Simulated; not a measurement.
# How the atoms sit in MgH₂

MgH₂, tetragonal, space group I4₁/acd (No. 142); a = 4.828 Å and c = 9.484 Å. The picture shows the structure after relaxing cell and atoms with PBEsol.

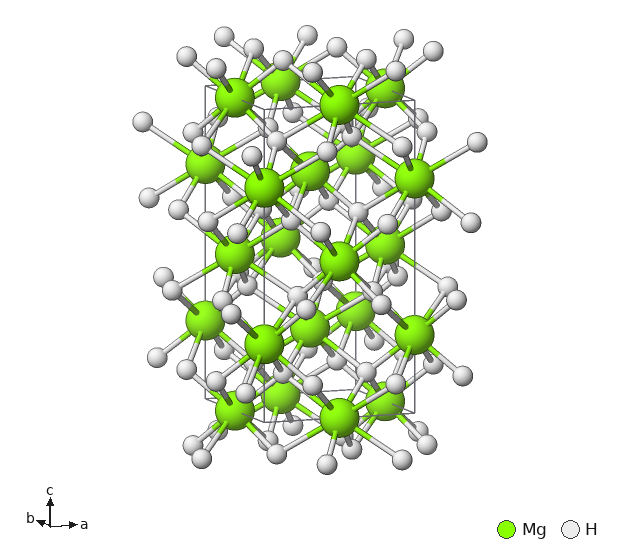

Thin lines mark the conventional cell. Atoms beyond the cell are drawn where they complete the neighbours of those inside.

Around each Mg lie eight H, four at 1.90 Å and four at 2.29 Å. Each H is bound to four Mg. The bonds link all atoms into one three-dimensional net.

With 8 formula units in a cell of 221.1 Å³ the density is 1.58 g/cm³. Whether MgH₂ takes this structure at room conditions isn't tested here.

Run time: 23 s on 4 threads of Arm Neoverse V2, shared host (cell relaxation, PBEsol, MgH2, 12 atoms, k-mesh 8×8×8, cutoff 1142.9 eV).
